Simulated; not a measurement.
# V_O in Li2O (Fm-3m): do finer grids matter?

Aim: the (+2/+1) level of V_O in Li2O (Fm-3m) as a function of the real-space grids and precision, with the cost of each choice. The model is a cell of 48 host atoms with 1 O taken out; the atoms are relaxed once and then held.

Calculated with an electronic-structure code; plane-wave PAW DFT; relaxations with PBE, then single points with PBE, on supercells at fixed charge in a uniform background.

## (1) Starting point

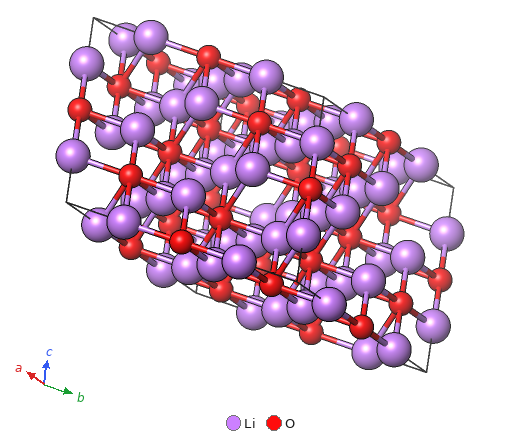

Start, viewed from a free direction; lithium purple, oxygen red. Some periodic images of atoms are drawn too.

The cell holds 47 atoms: 32 Li and 15 O. Its edges and angles: a = 8.012 Å, b = 8.012 Å, c = 8.012 Å, α = 109.5°, β = 109.5°, γ = 109.5°. It derives from Li2O (space group Fm-3m). Nearest the centre at fractional (0.500, 0.250, 0.250): Li25 at 2.00 Å, Li31 at 2.00 Å, Li22 at 2.00 Å, Li26 at 2.00 Å, Li5 at 2.00 Å, Li14 at 2.00 Å, Li11 at 2.00 Å, Li10 at 2.00 Å. The cell carries charge +2.

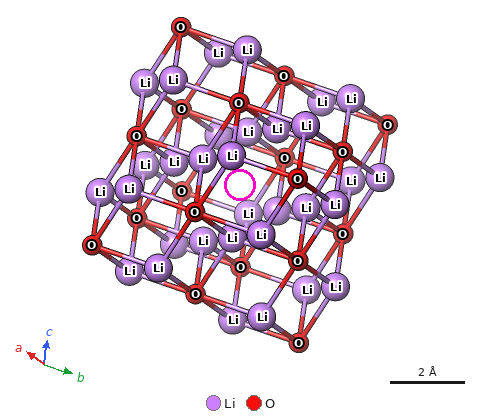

The atoms within 5 Å of the centre. A ring marks the centre wherever it is empty.

The host's dielectric constants go in as inputs: 2.94 for the electrons alone, 7.44 with the ions, from a response run on this crystal (DFPT, PBEsol) at that run's own cell.

The cell's shortest repeat is 8.0 Å.

## (2) Relaxing both charge states, PBE

The study needs fixed structures, so each charge is relaxed once, at the zone centre alone, from small random displacements that break the symmetry of the site.

qp2.relax_smeared/input.yaml

```yaml
crystal:
  lattice:
    - [-4.62568271, 4.62568271, 4.62568271]
    - [4.62568271, -4.62568271, 4.62568271]
    - [4.62568271, 4.62568271, -4.62568271]
  atoms:
    - { symbol: Li, position: [0.0, 0.0, 0.25] }
    - { symbol: Li, position: [0.0, 0.25, 0.0] }
    - { symbol: Li, position: [0.0, 0.5, 0.75] }
    - { symbol: Li, position: [0.0, 0.75, 0.5] }
    - { symbol: Li, position: [0.25, 0.0, 0.0] }
    - { symbol: Li, position: [0.25, 0.25, 0.75] }
    - { symbol: Li, position: [0.25, 0.5, 0.5] }
    - { symbol: Li, position: [0.25, 0.75, 0.25] }
    - { symbol: Li, position: [0.5, 0.0, 0.75] }
    - { symbol: Li, position: [0.5, 0.25, 0.5] }
    - { symbol: Li, position: [0.5, 0.5, 0.25] }
    - { symbol: Li, position: [0.5, 0.75, 0.0] }
    - { symbol: Li, position: [0.75, 0.0, 0.5] }
    - { symbol: Li, position: [0.75, 0.25, 0.25] }
    - { symbol: Li, position: [0.75, 0.5, 0.0] }
    - { symbol: Li, position: [0.75, 0.75, 0.75] }
    - { symbol: Li, position: [0.0, 0.0, 0.75] }
    - { symbol: Li, position: [0.0, 0.25, 0.5] }
    - { symbol: Li, position: [0.0, 0.5, 0.25] }
    - { symbol: Li, position: [0.0, 0.75, 0.0] }
    - { symbol: Li, position: [0.25, 0.0, 0.5] }
    - { symbol: Li, position: [0.25, 0.25, 0.25] }
    - { symbol: Li, position: [0.25, 0.5, 0.0] }
    - { symbol: Li, position: [0.25, 0.75, 0.75] }
    - { symbol: Li, position: [0.5, 0.0, 0.25] }
    - { symbol: Li, position: [0.5, 0.25, 0.0] }
    - { symbol: Li, position: [0.5, 0.5, 0.75] }
    - { symbol: Li, position: [0.5, 0.75, 0.5] }
    - { symbol: Li, position: [0.75, 0.0, 0.0] }
    - { symbol: Li, position: [0.75, 0.25, 0.75] }
    - { symbol: Li, position: [0.75, 0.5, 0.5] }
    - { symbol: Li, position: [0.75, 0.75, 0.25] }
    - { symbol: O, position: [0.0, 0.0, 0.0] }
    - { symbol: O, position: [0.0, 0.25, 0.75] }
    - { symbol: O, position: [0.0, 0.5, 0.5] }
    - { symbol: O, position: [0.0, 0.75, 0.25] }
    - { symbol: O, position: [0.25, 0.0, 0.75] }
    - { symbol: O, position: [0.25, 0.25, 0.5] }
    - { symbol: O, position: [0.25, 0.5, 0.25] }
    - { symbol: O, position: [0.25, 0.75, 0.0] }
    - { symbol: O, position: [0.5, 0.0, 0.5] }
    - { symbol: O, position: [0.5, 0.25, 0.25] }
    - { symbol: O, position: [0.5, 0.5, 0.0] }
    - { symbol: O, position: [0.5, 0.75, 0.75] }
    - { symbol: O, position: [0.75, 0.0, 0.25] }
    - { symbol: O, position: [0.75, 0.25, 0.0] }
    - { symbol: O, position: [0.75, 0.5, 0.75] }
    - { symbol: O, position: [0.75, 0.75, 0.5] }
  supercell: [1, 1, 1]
  defects: [{ vacancy: 41 }]
total_charge: 2
basis:
  ecutwfc: 420
  xc_grid: 2
hamiltonian:
  xc: pbe
  pseudopotentials: { kind: paw, paw: { folder: soft_1 } }
kpoints:
  mp_grid: { grid: [1, 1, 1] }
scf:
  occupations: { method: fermi_dirac, width: 0.01 }
  max_iter: 100
output:
  forces: true
  charged_corrections:
    epsilon: 2.94
    static_epsilon: 7.44
    defect_position: [0.5, 0.25, 0.25]
relax:
  f_tol: 0.02
  max_steps: 60
  random_displacement: { amplitude: 0.05, seed: 653 }
checkpoint:
  write: "../qp2.relax_smeared.run"
  compress: false
  write_wavefunctions: true
  write_every: 100000
```

Run with:

```bash
$ dft run input.yaml --threads 4 --pin off --max-ram 17899MiB --backend cpu --events-out ev --progress --plain --runs-dir out
```

Numbers of over 12 decimals in the logs are rounded to 6 here.

The program printed:

```text
[... repeated set-up lines and file paths are left out, and long positions are rounded to six places ...]
Engine: dft, aarch64-unknown-linux-gnu
Pseudopotentials: kind: paw
Pseudopotential: Li, paw, valence charge 3, recommended cutoff 420 eV (normal), soft_1/Li.paw
Pseudopotential: O, paw, valence charge 6, recommended cutoff 420 eV (normal), soft_1/O.paw
Functional definition: PBE
  parameter kappa = 0.804
  parameter beta = 0.066725
  exchange = pbe_x(kappa = kappa, mu = beta*pi^2/3)
  correlation = pbe_c(beta = beta)
Crystal: 47 atoms, lattice volume = 395.902 Å³
Basis set: ecut = 420 eV, 7803 PW (Γ), exchange–correlation on 108×108×108 points (8 copies of the dense FFT grid, shifted against one another)
Bands: 139, of which v1, the nominal top of the filled ones, is band 92 counted from 1 (91 counted from 0)
Symmetry: 1 space group operations
k-points: 1
Non-local potential: Li, projectors of the file, l = 0: 3, l = 1: 2, l = 2: 1
Non-local potential: O, projectors of the file, l = 0: 2, l = 1: 2, l = 2: 1
PAW form: soft (Blöchl's): semilocal exchange-correlation on the pseudo side does not see the compensation charge
PAW one-centre angular grid: Li, 110 points (default); XC on 96 Gauss nodes
PAW one-centre angular grid: O, 110 points (default); XC on 64 Gauss nodes
Initial density: superposition of atomic densities (chi_scale 0.1, normalization cell, long waves kept (reshape's long-wave potential 0.35 eV rms))
Initial wavefunctions: pseudopotential atomic-orbital guess
Functional: x = pbe(κ = 0.804, μ = 0.219515), c = pbe(β = 0.066725)
SCF iter   1: F=—  HF=-15114.025832 eV  |F-HF|=—  |Δ(HF+E_count)|=         —  Δρ=5.78e-2  dr2=1.36e1  ethr=3.10e-3  ⟨swp⟩=5.0  Hψ=536  notcnv=0  defer=29
preconditioner: auto → Resta (q_TF=auto, 2.401 Å⁻¹)  ε∞=2.9  [insulator: Δε(μ)=1.566 eV  Ē_g=14.722 eV  σ=0.010 eV  W_gap=1.00  n_scr=86 (ndim 8)  ℏωp=20.4 eV  f_vac=0.000  D(μ)=0.00/eV (n_scr^D=0)  ε∞_Penn≈2.9]
SCF iter   2: F=—  HF=-15112.658276 eV  |F-HF|=—  |Δ(HF+E_count)|=    1.37e0  Δρ=3.44e-2  dr2=5.27e0  ethr=3.10e-3  ⟨swp⟩=2.0  Hψ=168  notcnv=0  defer=39
SCF iter   3: F=—  HF=-15113.486573 eV  |F-HF|=—  |Δ(HF+E_count)|=   8.28e-1  Δρ=2.74e-2  dr2=8.98e0  ethr=2.86e-3  ⟨swp⟩=3.0  Hψ=153  notcnv=0  defer=39
SCF iter   4: F=—  HF=-15113.163977 eV  |F-HF|=—  |Δ(HF+E_count)|=   3.23e-1  Δρ=2.47e-2  dr2=7.74e0  ethr=2.86e-3  ⟨swp⟩=1.0  Hψ=160  notcnv=0  defer=39
SCF iter   5: F=—  HF=-15112.758041 eV  |F-HF|=—  |Δ(HF+E_count)|=   4.06e-1  Δρ=5.62e-3  dr2=1.03e-1  ethr=2.86e-3  ⟨swp⟩=1.0  Hψ=100  notcnv=0  defer=39
SCF iter   6: F=—  HF=-15112.757867 eV  |F-HF|=—  |Δ(HF+E_count)|=   1.73e-4  Δρ=3.95e-3  dr2=1.94e-1  ethr=5.61e-5  ⟨swp⟩=2.0  Hψ=167  notcnv=0  defer=39
SCF iter   7: F=—  HF=-15112.746453 eV  |F-HF|=—  |Δ(HF+E_count)|=   1.14e-2  Δρ=1.85e-3  dr2=3.37e-2  ethr=5.61e-5  ⟨swp⟩=2.0  Hψ=107  notcnv=0  defer=39
SCF iter   8: F=—  HF=-15112.744465 eV  |F-HF|=—  |Δ(HF+E_count)|=   1.99e-3  Δρ=6.75e-4  dr2=1.14e-3  ethr=1.83e-5  ⟨swp⟩=2.0  Hψ=107  notcnv=0  defer=39
SCF iter   9: F=—  HF=-15112.744435 eV  |F-HF|=—  |Δ(HF+E_count)|=   2.98e-5  Δρ=4.82e-4  dr2=3.02e-3  ethr=6.18e-7  ⟨swp⟩=2.0  Hψ=146  notcnv=0  defer=39
SCF iter  10: F=—  HF=-15112.744471 eV  |F-HF|=—  |Δ(HF+E_count)|=   3.52e-5  Δρ=5.31e-4  dr2=4.25e-3  ethr=6.18e-7  ⟨swp⟩=1.0  Hψ=100  notcnv=0  defer=39
SCF iter  11: F=—  HF=-15112.744407 eV  |F-HF|=—  |Δ(HF+E_count)|=   6.35e-5  Δρ=3.03e-4  dr2=1.16e-3  ethr=6.18e-7  ⟨swp⟩=1.0  Hψ=100  notcnv=0  defer=39
SCF iter  12: F=—  HF=-15112.744404 eV  |F-HF|=—  |Δ(HF+E_count)|=   3.33e-6  Δρ=2.87e-4  dr2=1.13e-3  ethr=6.18e-7  ⟨swp⟩=1.0  Hψ=100  notcnv=0  defer=39
SCF iter  13: F=—  HF=-15112.744381 eV  |F-HF|=—  |Δ(HF+E_count)|=   2.27e-5  Δρ=7.27e-5  dr2=7.32e-5  ethr=6.14e-7  ⟨swp⟩=1.0  Hψ=100  notcnv=0  defer=39
[...]
relax step   2: F+E_penalty+E_count = -15115.28828852 eV  Δ(F+E_penalty+E_count) = -2.544e0 eV  max|allowed force component| = 7.648e-1 eV/Å  Δτ_max = 0.1914 Å  (6 SCF iters, dr2 threshold 1.00e-4 eV, accepted)
[...]
relax step   4: F+E_penalty+E_count = -15116.11348455 eV  Δ(F+E_penalty+E_count) = -4.148e-2 eV  max|allowed force component| = 1.623e-2 eV/Å  Δτ_max = 0.0497 Å  (6 SCF iters, dr2 threshold 1.77e-6 eV, accepted)
[...]
relax step   5: F+E_penalty+E_count = -15116.11348587 eV  Δ(F+E_penalty+E_count) = -1.316e-6 eV  max|allowed force component| = 1.644e-2 eV/Å  Δτ_max = 0.0000 Å  (4 SCF iters, accepted)
NSCF: frozen V_eff on 1 k-points
[...]
SCF converged after 4 iterations
Free energy (F): -15116.113486 eV
Harris-Foulkes:  -15116.113486 eV  (|F-HF|=1.96e-8)
Internal energy: -15116.113486 eV  (E = F + TS)
E sigma→0 (E₀):  -15116.113486 eV
Fermi energy:    4.090723 eV
--- Per-component energies (eV) ---
  E_band       = -2789.649900
  E_kinetic    = 3095.664230
  E_local      = -9650.687892  (includes V_loc(G=0)·N_el)
  E_nonlocal   = 166.942686
  E_hartree    = 3287.969977
  E_xc         = -1379.686121
  E_vxc        = -1765.542067  (∫ρ·V_xc dr)
  E_paw        = -3213.537703  (= ΣΔE_a)
  E_vpaw       = -1211.983363  (= ΣTr[D̂ρ^β])
  E_aug_tail   = 0.020488  (compensation charges beyond the density's cutoff)
  E_ewald      = -7422.799151
  E_smearing   = -0.000000  (= −TS)
  E_closure    = 0.000000  (closes the sum)
  E_deformation_potential = 33.928679  (in the stress; not in F)
  Σ components = -15116.113486   (vs F -15116.113486, Δ=0.00e0)
--- Forces (eV/Å), atoms counted from 1 ---
  atom   1  Li     0.00520646    -0.00007772     0.00462248
  atom   2  Li     0.00284577     0.00376323    -0.00110202
  [... 2 atoms left out ...]
  atom   5  Li     0.00979914     0.00983124     0.01059047
  [... 4 atoms left out ...]
  atom  10  Li    -0.01093637    -0.01000536     0.01057748
  atom  11  Li    -0.01099748     0.00897745    -0.01192303
  [... 2 atoms left out ...]
  atom  14  Li     0.00929678    -0.01019807    -0.00863228
  [... 7 atoms left out ...]
  atom  22  Li    -0.01643621     0.01142288     0.01055948
  [... 2 atoms left out ...]
  atom  25  Li     0.01309252    -0.00712481     0.01010987
  atom  26  Li     0.01234155     0.00786407    -0.01249161
  [... 4 atoms left out ...]
  atom  31  Li    -0.01100971    -0.01141731    -0.01071369
  [... 9 atoms left out ...]
  atom  41  O     -0.00144825     0.01081267    -0.00789298
  [... 2 atoms left out ...]
  atom  44  O     -0.01311283     0.00968680    -0.00109746
  [... 3 atoms left out ...]
  max |Σ_I F_I| component: 3.18e-5 eV/Å
--- Charged-cell corrections in eV (Makov–Payne, q = +2.000 e, ε = 7.440) ---
  F (periodic)     = -15116.113486  (uncorrected; the corrections below are reported, never added to it)
  E_corr1          = +1.522695  (monopole, q²α_M/2εL)
  F Makov-Payne    = -15114.590791  (F + E_corr1; no measured alignment; for a localised charge, not one spread in a band: unchecked)
  no potential alignment in this run, which stands beside a crystal: run the host's input off dft write-host-input, and read the two finished runs by dft place-levels (neither reads a slab, a wire or a sheet, whose cell leaves a vacuum)
--- Band table (eV) ---
  k-point 0: bands = ["-40.2913", "-40.2593", "-40.2588", "-40.2584", [... 131 left out ...] "16.1008", "16.1014", "16.1026", "16.1074"]
--- Relaxed structure (5 steps of the walk, 5 accepted, 0 SCFs on fresh bases) ---
  F+E_penalty+E_count = -15116.11348587 eV   max|allowed force component| = 1.644e-2 eV/Å
  atoms:
    - { symbol: Li, position: [-0.004027, -0.007561, 0.248707] }
    - { symbol: Li, position: [-0.003932, 0.248440, -0.006968] }
    [... 2 atoms left out ...]
    - { symbol: Li, position: [0.209833, -0.040250, -0.039761] }
    [... 4 atoms left out ...]
    - { symbol: Li, position: [0.498816, 0.248631, 0.538103] }
    - { symbol: Li, position: [0.498830, 0.537762, 0.249148] }
    [... 2 atoms left out ...]
    - { symbol: Li, position: [0.787964, 0.248710, 0.249278] }
    [... 7 atoms left out ...]
    - { symbol: Li, position: [0.209460, 0.248868, 0.249313] }
    [... 2 atoms left out ...]
    - { symbol: Li, position: [0.498771, -0.040643, 0.249000] }
    - { symbol: Li, position: [0.499009, 0.248700, -0.039967] }
    [... 4 atoms left out ...]
    - { symbol: Li, position: [0.788089, 0.537987, 0.538397] }
    [... 9 atoms left out ...]
    - { symbol: O, position: [0.498802, 0.000206, 0.497646] }
    [... 2 atoms left out ...]
    - { symbol: O, position: [0.747365, 0.000213, 0.249200] }
    [... 3 atoms left out ...]
```

It took 6.5 s on 4 threads of Arm Neoverse V2, shared host; peak memory 0.49 GiB.

Relaxation path:

| step | energy less that of the first step (eV) | largest force component (eV/Å) |
| --- | --- | --- |
| 1 | 0.0000 | 1.4544 |
| 2 | -2.5439 | 0.7648 |
| 3 | -3.3276 | 0.1683 |
| 4 | -3.3691 | 0.0162 |
| 5 | -3.3691 | 0.0164 |

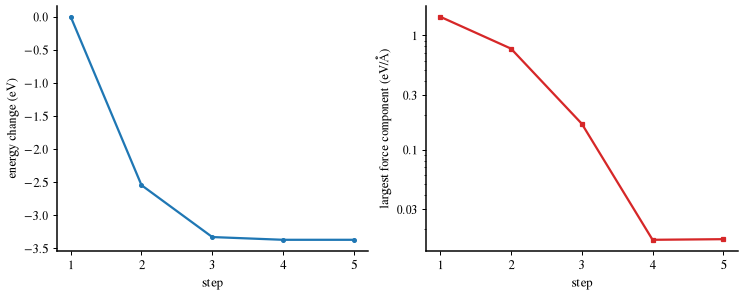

Energy and largest force along the relaxation.

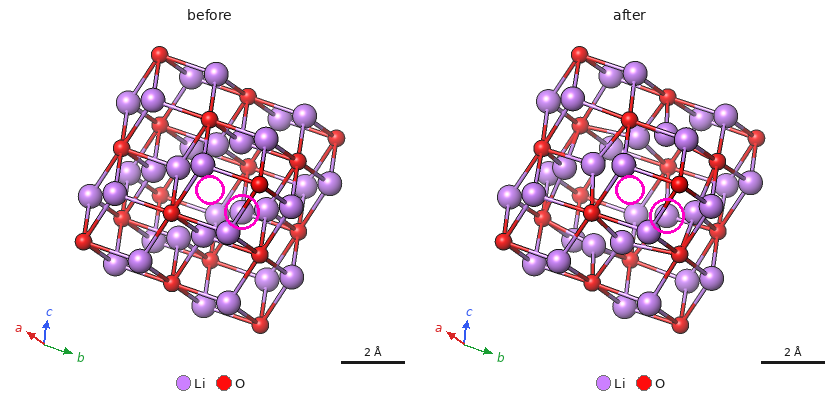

Before and after: the atoms that start within 5 Å of the centre. Li22, which moves most, is ringed if it is among them. A ring with no atom in it marks the empty centre.

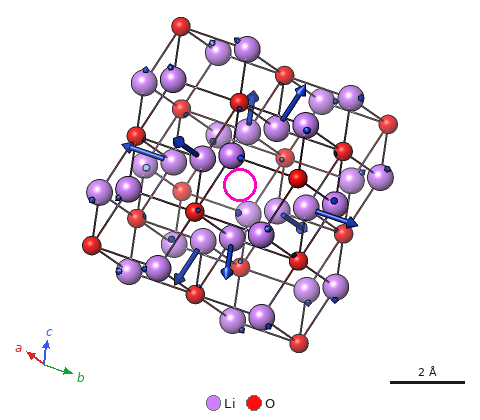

Displacements in the relaxation from the typed sites near the centre, exaggerated, the mean shift taken out; the longest in the cell stands for 0.32 Å. A ring marks the centre wherever it is empty.

The atoms that moved most (Å, from the sites as typed, ahead of the random displacement, the mean shift of all atoms taken out):

| atom | dx | dy | dz | length |
| --- | --- | --- | --- | --- |
| Li22 | 0.184 | -0.182 | -0.182 | 0.317 |
| Li25 | -0.182 | 0.181 | -0.182 | 0.314 |
| Li31 | 0.182 | 0.181 | 0.182 | 0.314 |
| Li26 | -0.182 | -0.180 | 0.182 | 0.314 |
| Li11 | 0.181 | -0.181 | 0.181 | 0.313 |
| Li14 | -0.180 | 0.181 | 0.180 | 0.313 |
| Li10 | 0.180 | 0.180 | -0.181 | 0.312 |
| Li5 | -0.180 | -0.180 | -0.181 | 0.312 |

The atoms nearest to the centre after the run:

| atom | distance (Å) |
| --- | --- |
| Li31 | 2.309 |
| Li11 | 2.311 |
| Li14 | 2.313 |
| Li10 | 2.315 |
| Li26 | 2.317 |
| Li25 | 2.323 |
| Li22 | 2.323 |
| Li5 | 2.324 |

| charge | moment set (μB) | steps | largest displacement (Å) | time |
| --- | --- | --- | --- | --- |
| +1 | 1 | 4 | 0.19 | 9.9 s |
| +2 | 0 | 5 | 0.32 | 6.5 s |

The relaxation ends 72 meV an atom lower than the displaced start, with a largest force component of 0.016 eV/Å.

[end of part 1 of 2]

[Logs are printed without paths, hosts, clocks, repeated set-up lines and the standing remarks that a program may print on its own settings, such as how far it seeks lower states.]

[Hosts, paths, dates, database ids (printed as entryN), source tags and the programs' standing remarks are cut or masked in the printed files.]

[Where a table of states has a column of steps, it counts the stored structures, which are thinned; the runs took as many ionic steps or more.]

[For some hosts the program warned that the k-mesh of the response run may be too coarse for force constants and the static dielectric constant; such warnings are not shown here.]
